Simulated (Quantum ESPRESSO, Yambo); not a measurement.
# Gap slopes of SnO2 (Cassiterite) from G0W0 (hydrostatic strain), part 2 of 2

Does PBE give the same change of gap under hydrostatic strain as G0W0? The case is SnO2 (Cassiterite).

Quantum ESPRESSO 7.5 and Yambo 5.3.0; PBE and many-body steps on it, plane waves. Known limits of the many-body steps: not at the basis limit; no spin-orbit coupling; coarse k mesh.

So far. Step 6 (G0W0, strain -1 %): The gap on the mesh goes from 1.65 eV to 3.21 eV, a correction of +1.56 eV.

### Step 7. G0W0, strain +1 %

Level of this step: G0W0 on PBE, plane waves, norm-conserving pseudopotentials (Yambo).

The cell differs from the one that the last finished run ended in (a 4.691 → 4.785 Å, b 4.691 → 4.785 Å, c 3.155 → 3.218 Å).

gw3.in reads:

```
HF_and_locXC
gw0
dyson
ppa
em1d
rim_cut
RandQpts= 1000000
RandGvec= 1 RL
EXXRLvcs= 84 Ry
VXCRLvcs= 336 Ry
Chimod= "HARTREE"
% BndsRnXp
 1 | 196 |
%
NGsBlkXp= 523 RL
% LongDrXp
 1 | 1 | 1 |
%
% GbndRnge
 1 | 196 |
%
DysSolver= "n"
ExtendOut
PPAPntXp= 27.21138 eV
% QPkrange
 1 | 1 | 33 | 36 |
%
```

Run with:

```sh
$ OMP_NUM_THREADS=2 mpirun -n 4 yambo -F gw3.in -J gw3 -C gw3 > gw3.log
```

What it wrote:

```text
 Yambo, version 5.3.0

 [02] CORE Variables Setup
 =========================

  [... cell, symmetries and grids as in the set-up ...]

  [02.05] Energies & Occupations
  ==============================

  [X] === General ===
  [X] Electronic Temperature                        :  0.000000  0.000000 [eV K]
  [X] Bosonic    Temperature                        :  0.000000  0.000000 [eV K]
  [X] Finite Temperature mode                       : no
  [X] El. density                                   :  0.92266E+24 [cm-3]
[...]
Sx RL components                                 :   6505

   QP @ state[ 1 ] K range                          :  1  1
   QP @ state[ 1 ] b range                          :   33   36
   GF energies kind                                 : Perdew, Burke & Ernzerhof(X)+Perdew, Burke & Ernzerhof(C)
   GF WF`s kind                                     : Perdew, Burke & Ernzerhof(X)+Perdew, Burke & Ernzerhof(C)
   Xs energies kind                                 : Perdew, Burke & Ernzerhof(X)+Perdew, Burke & Ernzerhof(C)
   Xs WF`s kind                                     : Perdew, Burke & Ernzerhof(X)+Perdew, Burke & Ernzerhof(C)

 [11] Game Over & Game summary
```

This step gave:

```
G0W0 gap on the points computed              : 2.290 eV
starting gap on the mesh                     : 0.9447 eV
k of the valence top                         : 0, 0, 0
k of the conduction bottom                   : 0, 0, 0
least direct G0W0 gap on the computed points : 2.290 eV
```

The gap on the mesh goes from 0.94 eV to 2.29 eV, a correction of +1.34 eV.

Again on this cell's own states.

### Step 8. G0W0, strain -2 %

The cell differs from the one that the last finished run ended in (a 4.785 → 4.643 Å, b 4.785 → 4.643 Å, c 3.218 → 3.123 Å).

gw4.in reads:

```
HF_and_locXC
gw0
dyson
ppa
em1d
rim_cut
RandQpts= 1000000
RandGvec= 1 RL
EXXRLvcs= 84 Ry
VXCRLvcs= 336 Ry
Chimod= "HARTREE"
% BndsRnXp
 1 | 196 |
%
NGsBlkXp= 523 RL
% LongDrXp
 1 | 1 | 1 |
%
% GbndRnge
 1 | 196 |
%
DysSolver= "n"
ExtendOut
PPAPntXp= 27.21138 eV
% QPkrange
 1 | 1 | 33 | 36 |
%
```

Run with:

```sh
$ OMP_NUM_THREADS=2 mpirun -n 4 yambo -F gw4.in -J gw4 -C gw4 > gw4.log
```

What it wrote:

```text
 Yambo, version 5.3.0

 [02] CORE Variables Setup
 =========================

  [... cell, symmetries and grids as in the set-up ...]

  [02.05] Energies & Occupations
  ==============================

  [X] === General ===
  [X] Electronic Temperature                        :  0.000000  0.000000 [eV K]
  [X] Bosonic    Temperature                        :  0.000000  0.000000 [eV K]
  [X] Finite Temperature mode                       : no
  [X] El. density                                   :  0.10100E+25 [cm-3]
[...]
Sx RL components                                 :   5885

   QP @ state[ 1 ] K range                          :  1  1
   QP @ state[ 1 ] b range                          :   33   36
   GF energies kind                                 : Perdew, Burke & Ernzerhof(X)+Perdew, Burke & Ernzerhof(C)
   GF WF`s kind                                     : Perdew, Burke & Ernzerhof(X)+Perdew, Burke & Ernzerhof(C)
   Xs energies kind                                 : Perdew, Burke & Ernzerhof(X)+Perdew, Burke & Ernzerhof(C)
   Xs WF`s kind                                     : Perdew, Burke & Ernzerhof(X)+Perdew, Burke & Ernzerhof(C)

 [11] Game Over & Game summary
```

Numbers from this step:

```yaml
g0w0_gap_on_the_points_computed: 3.691 eV
starting_gap_on_the_mesh: 2.029 eV
k_of_the_valence_top: 0, 0, 0
k_of_the_conduction_bottom: 0, 0, 0
least_direct_g0w0_gap_on_the_computed_points: 3.691 eV
```

The gap on the mesh goes from 2.03 eV to 3.69 eV, a correction of +1.66 eV.

Again on this cell's own states.

### Step 9. G0W0, strain +2 %

The cell differs from the one that the last finished run ended in (a 4.643 → 4.833 Å, b 4.643 → 4.833 Å, c 3.123 → 3.250 Å).

gw5.in reads:

```
HF_and_locXC
gw0
dyson
ppa
em1d
rim_cut
RandQpts= 1000000
RandGvec= 1 RL
EXXRLvcs= 84 Ry
VXCRLvcs= 336 Ry
Chimod= "HARTREE"
% BndsRnXp
 1 | 196 |
%
NGsBlkXp= 523 RL
% LongDrXp
 1 | 1 | 1 |
%
% GbndRnge
 1 | 196 |
%
DysSolver= "n"
ExtendOut
PPAPntXp= 27.21138 eV
% QPkrange
 1 | 1 | 33 | 36 |
%
```

Run with:

```sh
$ OMP_NUM_THREADS=2 mpirun -n 4 yambo -F gw5.in -J gw5 -C gw5 > gw5.log
```

What it wrote:

```text
 Yambo, version 5.3.0

 [02] CORE Variables Setup
 =========================

  [... cell, symmetries and grids as in the set-up ...]

  [02.05] Energies & Occupations
  ==============================

  [X] === General ===
  [X] Electronic Temperature                        :  0.000000  0.000000 [eV K]
  [X] Bosonic    Temperature                        :  0.000000  0.000000 [eV K]
  [X] Finite Temperature mode                       : no
  [X] El. density                                   :  0.89579E+24 [cm-3]
[...]
Sx RL components                                 :   6601

   QP @ state[ 1 ] K range                          :  1  1
   QP @ state[ 1 ] b range                          :   33   36
   GF energies kind                                 : Perdew, Burke & Ernzerhof(X)+Perdew, Burke & Ernzerhof(C)
   GF WF`s kind                                     : Perdew, Burke & Ernzerhof(X)+Perdew, Burke & Ernzerhof(C)
   Xs energies kind                                 : Perdew, Burke & Ernzerhof(X)+Perdew, Burke & Ernzerhof(C)
   Xs WF`s kind                                     : Perdew, Burke & Ernzerhof(X)+Perdew, Burke & Ernzerhof(C)

 [11] Game Over & Game summary
```

Numbers from this step:

- G0W0 gap on the points computed: 1.836 eV
- starting gap on the mesh: 0.6183 eV
- k of the valence top: 0, 0, 0
- k of the conduction bottom: 0, 0, 0
- least direct G0W0 gap on the computed points: 1.836 eV

The gap on the mesh goes from 0.62 eV to 1.84 eV, a correction of +1.22 eV.

Again on this cell's own states.

### Step 10. The series

One mesh (4×4×4), Godby-Needs plasmon pole, 196 bands in every cell; hydrostatic strain per length. Fractional positions are the same in all cells, though this structure has free coordinates, so these are clamped-ion slopes.

| strain (%) | PBE gap (eV) | G0W0 gap (eV) | least direct G0W0 gap (eV) | G0W0 edges |
| --- | --- | --- | --- | --- |
| -2 | 2.029 | 3.691 | 3.691 | Γ to Γ |
| -1 | 1.650 | 3.215 | 3.215 | Γ to Γ |
| +0 | 1.289 | 2.748 | 2.748 | Γ to Γ |
| +1 | 0.945 | 2.290 | 2.290 | Γ to Γ |
| +2 | 0.618 | 1.836 | 1.836 | Γ to Γ |

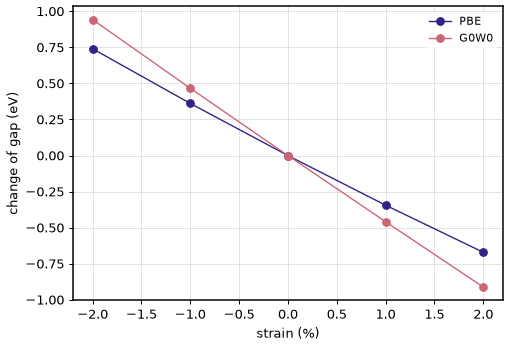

The change of gap against strain.

### Step 11. Results

```yaml
slope_under_compression: −370 (PBE) and −471 (G0W0) meV per %
slope_under_tension: −335 (PBE) and −456 (G0W0) meV per %
ions: clamped: fractional positions held
gw_settings_unstrained_cell: 4×4×4 mesh, 196 bands
known_limits: not at the basis limit; no spin-orbit coupling; coarse k mesh
```

**Reading.** On the side of compression the slopes of gap against strain are −370 (PBE) and −471 (G0W0) meV per %. On the side of tension the slopes of gap against strain are −335 (PBE) and −456 (G0W0) meV per %. One line through all points gives volume deformation potentials of -11.76 eV (PBE) and -15.45 eV (G0W0). Gaps are read on the mesh, so a valley between its points is missed. Bands and cutoff are finite, so the gap is not at the basis limit. The miss can reach some tenths of an eV and take either sign; the mesh is an error of its own. In the G0W0 run levels were corrected at 1 k point alone, so a gap called «on the mesh» is the least over those, and an edge elsewhere would be missed. The 4×4×4 mesh is coarse for this cell, which bears on the long-range parts of exchange and screening. The many-body steps are scalar-relativistic: spin-orbit coupling is not in them.

[Paths, hosts, dates, memory and timing lines, banners, echoed tables and standing remarks are left out of the program output.]

[Logs are printed without paths, hosts, clocks, repeated set-up lines and the standing remarks that a program may print on its own settings, such as how far it seeks lower states.]

[Runs of the session that timed out or met a known fault of the program may be left out.]

[Hosts, paths, dates, database ids (printed as entryN), source tags and the programs' standing remarks are cut or masked in the printed files.]
